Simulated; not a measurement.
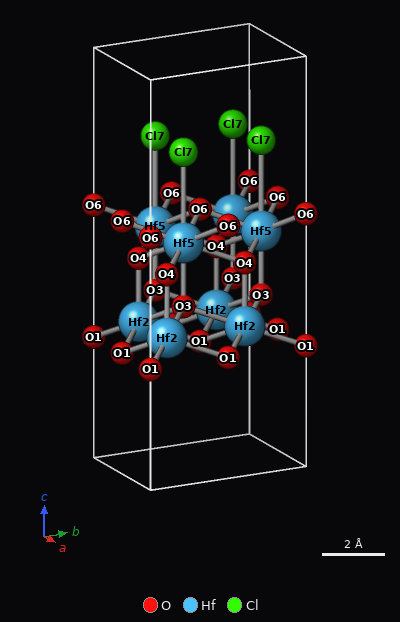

Fig. 1: The structure (ball-and-stick view of the 2 × 2 repeat of the cell, with the vacuum cut short, seen slightly off an axis; atoms are numbered from 1 in the order of the input). An atom can appear more than once, as a periodic image.

Hf₂ClO₄: single-point calculation (part 1 of 2)

The run: single-point calculation of Hf₂ClO₄ (slab, 7 atoms in the cell). Method and program: DFT PBE+D3(BJ), scalar-relativistic, plane waves, PAW, PAW set soft_1, spin-polarised.

The structure derives from an entry of the Crystallography Open Database. Figures and captions count atoms from 1; the log counts them from 0 in places.

## Log
```
Engine: dft, x86_64-unknown-linux-gnu
Pseudopotentials: kind: paw
Pseudopotential: O, paw, valence charge 6, recommended cutoff 420 eV (normal), [file]
Pseudopotential: Hf, paw, valence charge 26, recommended cutoff 420 eV (normal), [file]
Pseudopotential: Cl, paw, valence charge 7, recommended cutoff 420 eV (normal), [file]
Functional definition: PBE
  parameter kappa = 0.804
  parameter beta = 0.06672455060314922
  exchange = pbe_x(kappa = kappa, mu = beta*pi^2/3)
  correlation = pbe_c(beta = beta)
Crystal: 7 atoms, lattice volume = 238.082 Å³
Basis set: ecut = 420 eV, 4553 PW (Γ), exchange–correlation on 48×48×288 points (8 copies of the dense FFT grid, shifted against one another)
Bands: 51, of which v1, the nominal top of the filled ones, is band 42 counted from 1 (41 counted from 0)
Symmetry: 6 space group operations
k-points: 12 of 81 (time reversal used)
Non-local potential: O, projectors of the file, l = 0: 2, l = 1: 2, l = 2: 1
Non-local potential: Hf, projectors of the file, l = 0: 3, l = 1: 2, l = 2: 2, l = 3: 3
Non-local potential: Cl, projectors of the file, l = 0: 2, l = 1: 2, l = 2: 1
PAW form: soft (Blöchl's): semilocal exchange-correlation on the pseudo side does not see the compensation charge
PAW one-centre angular grid: O, 110 points (default); XC on 64 Gauss nodes
PAW one-centre angular grid: Hf, 590 points (default); XC on 64 Gauss nodes
PAW one-centre angular grid: Cl, 110 points (default); XC on 64 Gauss nodes
Initial density: superposition of atomic densities (neutral atoms: chi_scale 0, normalization atom)
Starting moments: Σ|m| = 1 μB on 1 of 7 sites
Initial wavefunctions: pseudopotential atomic-orbital guess
Functional: x = pbe(κ = 0.804, μ = 0.2195149727645171), c = pbe(β = 0.06672455060314922)
SCF iter   1: F=—  HF=-34812.145432 eV  |F-HF|=—  |Δ(HF+E_count)|=         —  Δρ=5.65e-2 (↑5.59e-2 ↓5.65e-2)  dr2=3.32e1  dr2_m=5.33e-2  M=1.000 μB ∫|m|=1.012 μB  β_m=1.00  ethr=3.10e-3  p=-0.000 e·Å  D=-3.53e-7 V/Å  ΔV_dip=0.00 eV  dr2_dipole=2.46e-2  V_vac-E_F(+/−)=8.58/8.58 eV  ⟨swp⟩=6.8  Hψ=4589  notcnv=0
Mixer restart at iter 1: flushing history
efield: sawtooth ramp at fractional position 0.8208 (placed from the atoms, in the widest stretch of the axis that holds none; the zero of the levels goes with the place), width 0.0400; the density the first Hamiltonian is built on has a dipole p = -0.000 e·Å; the dipole correction subtracts the counter field D = -3.53e-7 V/Å, which shifts the + side's vacuum level by +0.00 eV against the − side's; the planar-averaged density in the ramp window peaks in size at 5.9e-7 e/Å³
preconditioner: auto → Resta (q_TF=auto, 2.289 Å⁻¹)  ε∞=2.5  [insulator: Δε(μ)=0.157 eV  Ē_g=17.380 eV  σ=0.050 eV  W_gap=0.84  n_scr=56 (ndim 8)  ℏωp=21.4 eV  f_vac=0.568  D(μ)=0.54/eV (n_scr^D=4)  ε∞_Penn≈2.5  vacuum switching on, ρ_ref=2.2e-2 e/Å³]
spin=Collinear: Resta preconditioning applied to the charge; magnetization (m = ρ↑ − ρ↓) channel mixes plain (no charge-response kernel on spin).
SCF iter   2: F=—  HF=-34803.987285 eV  |F-HF|=—  |Δ(HF+E_count)|=    8.16e0  Δρ=1.80e-2 (↑1.80e-2 ↓1.73e-2)  dr2=3.86e0  dr2_m=1.04e-2  M=1.000 μB ∫|m|=1.012 μB  β_m=1.00  ethr=3.10e-3  p=0.023 e·Å  D=1.77e-2 V/Å  ΔV_dip=-0.38 eV  dr2_dipole=5.39e-4  V_vac-E_F(+/−)=7.77/8.15 eV  ⟨swp⟩=3.0  Hψ=2820  notcnv=0  defer=88  κ⁻¹=1.0e0(r=1)
density mixer auto → broyden: gapped, with many states about μ (density of states about μ 0.71 of a free-electron gas's, 56 screened modes)
SCF iter   3: F=—  HF=-34803.155694 eV  |F-HF|=—  |Δ(HF+E_count)|=   8.32e-1  Δρ=1.65e-2 (↑1.13e-2 ↓1.65e-2)  dr2=1.44e0  dr2_m=5.93e-2  M=1.000 μB ∫|m|=1.013 μB  β_m=1.00  ethr=3.10e-3  p=0.007 e·Å  D=5.55e-3 V/Å  ΔV_dip=-0.12 eV  dr2_dipole=2.87e-1  V_vac-E_F(+/−)=7.11/7.22 eV  ⟨swp⟩=2.1  Hψ=1955  notcnv=0  defer=87  κ⁻¹=4.7e-2(r=2)
SCF iter   4: F=—  HF=-34803.146776 eV  |F-HF|=—  |Δ(HF+E_count)|=   8.92e-3  Δρ=1.04e-2 (↑9.60e-3 ↓1.04e-2)  dr2=5.55e-1  dr2_m=3.69e-3  M=1.000 μB ∫|m|=1.020 μB  β_m=1.00  ethr=1.73e-3  p=-0.044 e·Å  D=-3.31e-2 V/Å  ΔV_dip=0.71 eV  dr2_dipole=3.51e-2  V_vac-E_F(+/−)=7.61/6.90 eV  ⟨swp⟩=2.0  Hψ=1495  notcnv=0  defer=94  κ⁻¹=5.8e-3(r=3)
SCF iter   5: F=—  HF=-34803.113883 eV  |F-HF|=—  |Δ(HF+E_count)|=   3.29e-2  Δρ=7.22e-3 (↑3.19e-3 ↓7.22e-3)  dr2=3.24e-1  dr2_m=2.73e-2  M=1.000 μB ∫|m|=1.057 μB  β_m=1.00  ethr=6.68e-4  p=-0.138 e·Å  D=-1.05e-1 V/Å  ΔV_dip=2.24 eV  dr2_dipole=3.65e-2  V_vac-E_F(+/−)=8.26/6.02 eV  ⟨swp⟩=2.7  Hψ=2123  notcnv=0  defer=94  κ⁻¹=8.0e-4(r=4)
SCF iter   6: F=—  HF=-34803.112915 eV  |F-HF|=—  |Δ(HF+E_count)|=   9.68e-4  Δρ=3.10e-3 (↑1.95e-3 ↓3.10e-3)  dr2=9.85e-2  dr2_m=3.77e-3  M=1.000 μB ∫|m|=1.048 μB  β_m=1.00  ethr=3.90e-4  p=-0.133 e·Å  D=-1.01e-1 V/Å  ΔV_dip=2.15 eV  dr2_dipole=1.81e-2  V_vac-E_F(+/−)=8.08/5.92 eV  ⟨swp⟩=1.9  Hψ=1490  notcnv=0  defer=96  κ⁻¹=7.8e-4(r=5)
SCF iter   7: F=—  HF=-34803.116712 eV  |F-HF|=—  |Δ(HF+E_count)|=         —  Δρ=1.37e-3 (↑7.70e-4 ↓1.37e-3)  dr2=2.31e-2  dr2_m=4.96e-4  M=1.000 μB ∫|m|=1.043 μB  β_m=1.00  ethr=1.19e-4  p=-0.127 e·Å  D=-9.67e-2 V/Å  ΔV_dip=2.07 eV  dr2_dipole=5.37e-3  V_vac-E_F(+/−)=7.98/5.91 eV  ⟨swp⟩=2.0  Hψ=1344  notcnv=0  defer=96  κ⁻¹=7.8e-4(r=5)
SCF iter   8: F=—  HF=-34803.115471 eV  |F-HF|=—  |Δ(HF+E_count)|=   1.24e-3  Δρ=7.06e-4 (↑5.61e-4 ↓7.06e-4)  dr2=5.17e-3  dr2_m=7.57e-5  M=1.000 μB ∫|m|=1.041 μB  β_m=1.00  ethr=2.78e-5  p=-0.121 e·Å  D=-9.18e-2 V/Å  ΔV_dip=1.96 eV  dr2_dipole=8.55e-4  V_vac-E_F(+/−)=7.92/5.96 eV  ⟨swp⟩=1.9  Hψ=1503  notcnv=0  defer=96  κ⁻¹=1.9e-5(r=6)
SCF iter   9: F=—  HF=-34803.115964 eV  |F-HF|=—  |Δ(HF+E_count)|=   4.93e-4  Δρ=7.17e-4 (↑2.25e-4 ↓7.17e-4)  dr2=5.29e-3  dr2_m=2.19e-4  M=1.000 μB ∫|m|=1.040 μB  β_m=1.00  ethr=6.23e-6  p=-0.113 e·Å  D=-8.55e-2 V/Å  ΔV_dip=1.83 eV  dr2_dipole=1.18e-3  V_vac-E_F(+/−)=7.84/6.02 eV  ⟨swp⟩=2.2  Hψ=2091  notcnv=0  defer=95  κ⁻¹=2.9e-6(r=7)
SCF iter  10: F=—  HF=-34803.117277 eV  |F-HF|=—  |Δ(HF+E_count)|=   1.31e-3  Δρ=2.85e-4 (↑1.20e-4 ↓2.85e-4)  dr2=9.51e-4  dr2_m=2.49e-5  M=1.000 μB ∫|m|=1.041 μB  β_m=1.00  ethr=6.23e-6  p=-0.116 e·Å  D=-8.85e-2 V/Å  ΔV_dip=1.89 eV  dr2_dipole=2.06e-4  V_vac-E_F(+/−)=7.87/5.98 eV  ⟨swp⟩=1.9  Hψ=1414  notcnv=0  defer=95  κ⁻¹=5.5e-7(r=8)
SCF iter  11: F=—  HF=-34803.117394 eV  |F-HF|=—  |Δ(HF+E_count)|=   1.17e-4  Δρ=6.50e-5 (↑6.00e-5 ↓6.50e-5)  dr2=2.60e-5  dr2_m=1.79e-7  M=1.000 μB ∫|m|=1.041 μB  β_m=1.00  ethr=1.15e-6  p=-0.119 e·Å  D=-9.01e-2 V/Å  ΔV_dip=1.92 eV  dr2_dipole=1.27e-6  V_vac-E_F(+/−)=7.88/5.96 eV  ⟨swp⟩=2.0  Hψ=1503  notcnv=0  defer=95  κ⁻¹=1.7e-6(r=8)
SCF iter  12: F=—  HF=-34803.117408 eV  |F-HF|=—  |Δ(HF+E_count)|=   1.39e-5  Δρ=4.21e-5 (↑4.05e-5 ↓4.21e-5)  dr2=1.00e-5  dr2_m=1.26e-7  M=1.000 μB ∫|m|=1.041 μB  β_m=1.00  ethr=3.13e-8  p=-0.119 e·Å  D=-9.01e-2 V/Å  ΔV_dip=1.92 eV  dr2_dipole=4.62e-7  V_vac-E_F(+/−)=7.88/5.96 eV  ⟨swp⟩=2.0  Hψ=2187  notcnv=0  defer=95  κ⁻¹=8.9e-7(r=8)
SCF iter  13: F=—  HF=-34803.117414 eV  |F-HF|=—  |Δ(HF+E_count)|=   6.29e-6  Δρ=2.42e-5 (↑1.55e-5 ↓2.42e-5)  dr2=5.01e-6  dr2_m=1.04e-7  M=1.000 μB ∫|m|=1.041 μB  β_m=1.00  ethr=1.21e-8  p=-0.119 e·Å  D=-9.03e-2 V/Å  ΔV_dip=1.93 eV  dr2_dipole=7.08e-7  V_vac-E_F(+/−)=7.88/5.95 eV  ⟨swp⟩=2.0  Hψ=1595  notcnv=0  defer=95  κ⁻¹=5.5e-7(r=8)
SCF iter  14: F=—  HF=-34803.117415 eV  |F-HF|=—  |Δ(HF+E_count)|=   7.54e-7  Δρ=6.68e-6 (↑6.06e-6 ↓6.68e-6)  dr2=2.08e-7  dr2_m=8.99e-9  M=1.000 μB ∫|m|=1.041 μB  β_m=1.00  ethr=6.04e-9  p=-0.119 e·Å  D=-9.02e-2 V/Å  ΔV_dip=1.93 eV  dr2_dipole=5.57e-9  V_vac-E_F(+/−)=7.88/5.95 eV  ⟨swp⟩=2.0  Hψ=1814  notcnv=0  defer=95  κ⁻¹=7.3e-7(r=8)
SCF iter  15: F=—  HF=-34803.117415 eV  |F-HF|=—  |Δ(HF+E_count)|=   9.61e-8  Δρ=5.22e-6 (↑3.45e-6 ↓5.22e-6)  dr2=1.62e-7  dr2_m=6.61e-9  M=1.000 μB ∫|m|=1.041 μB  β_m=1.00  ethr=2.51e-10  p=-0.119 e·Å  D=-9.01e-2 V/Å  ΔV_dip=1.93 eV  dr2_dipole=1.65e-8  V_vac-E_F(+/−)=7.88/5.95 eV  ⟨swp⟩=2.3  Hψ=2351  notcnv=0  defer=95  κ⁻¹=8.8e-7(r=8)
SCF iter  16: F=—  HF=-34803.117415 eV  |F-HF|=—  |Δ(HF+E_count)|=   3.13e-8  Δρ=1.62e-6 (↑1.12e-6 ↓1.62e-6)  dr2=1.87e-8  dr2_m=5.19e-10  M=1.000 μB ∫|m|=1.041 μB  β_m=1.00  ethr=1.95e-10  p=-0.119 e·Å  D=-9.02e-2 V/Å  ΔV_dip=1.93 eV  dr2_dipole=2.86e-9  V_vac-E_F(+/−)=7.88/5.95 eV  ⟨swp⟩=2.0  Hψ=1986  notcnv=0  defer=95  κ⁻¹=2.2e-7(r=8)
SCF iter  17: F=-34803.117415 eV  HF=-34803.117415 eV  |F-HF|=2.49e-9  |Δ(HF+E_count)|=   1.12e-8  Δρ=8.89e-7 (↑8.45e-7 ↓8.89e-7)  dr2=3.83e-9  dr2_m=1.40e-11  M=1.000 μB ∫|m|=1.041 μB  ethr=2.25e-11  p=-0.119 e·Å  D=-9.02e-2 V/Å  ΔV_dip=1.93 eV  dr2_dipole=1.17e-10  V_vac-E_F(+/−)=7.88/5.95 eV  ⟨swp⟩=13.5  Hψ=6291  notcnv=0
SCF 1 converged in 17 iterations: F = -34803.117415 eV  dr2 = 3.83e-9
  greatest PAW one-centre occupation: 0.999 electrons in one spin orbital (limit 2), on the Hf atom at site 4 (counted from 0), in its partial waves of l = 3
```

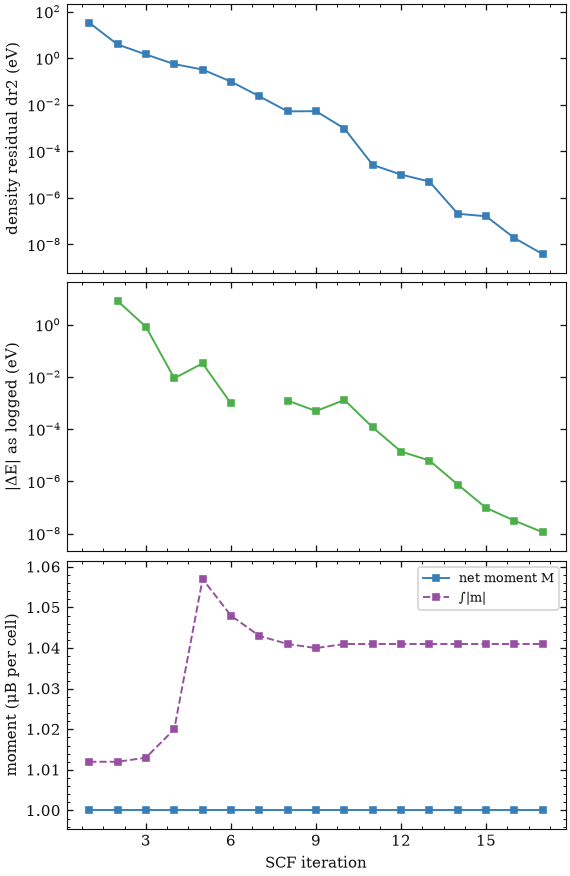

Fig. 2: Convergence of the self-consistent field: density residual dr2, size of the energy change and magnetic moment against the SCF iteration. The residual falls almost steadily, with no more than small rises. The net moment stays at 1.0 μB per cell.

```
this state was not tested for a lower state beside it, because the mixer in use, unlike msr1, does not test its closes by its own steps (another_mixer; see scf.mixing.algorithm and scf.lower_state_search)
SCF converged after 17 iterations
Magnetization: 1.0000 μB (42.0000 up, 41.0000 down)
Absolute magnetization: 1.0421 μB (∫|ρ↑−ρ↓|, with the PAW one-centre terms)
Spin contamination: 0.0021 ħ² per cell (⟨S²⟩ above its minimum at these occupations)
Per-site moments (μB) at R_I (Å): [(0.003939429508554886, 0.906201721748113), (-0.0003508087572952425, 0.865070952061748), (0.007002731768564538, 0.8688222007453952), (0.03149291627804302, 0.865070952061748), (-0.004457246684134283, 0.8688222007453952), (0.17427368314252892, 0.914475524480118), (0.7291097516593009, 1.2335499081188976)]
Free energy (F): -34803.117415 eV
Harris-Foulkes:  -34803.117415 eV  (|F-HF|=2.49e-9)
Internal energy: -34803.114081 eV  (E = F + TS)
E sigma→0 (E₀):  -34803.115748 eV
Entropy (-TS):   -0.003334 eV (-0.476 meV/atom)
Fermi energy:    -0.083184 eV
Dipole field:    D = -0.090149 V/Å  (p = -0.118611 e·Å, saw-weighted, corrected)
Work function:   Φ+ = 7.8804 eV   Φ− = 5.9548 eV
Levels:          The Fermi level and band energies are counted from a zero that moves with the ramp; work functions are not
```

Timing: the PBE+D3(BJ) single point behind this (7 atoms in its input) took 19 s of wall time on one thread of AMD EPYC 9R45 (Zen 5), with a peak memory of 0.6 GiB. Command: `dft run input.yaml --threads 1 --pin off --max-ram 3072MiB --backend cpu --events-out ev --progress --plain --runs-dir out`. The host was shared, and the program was a development build.
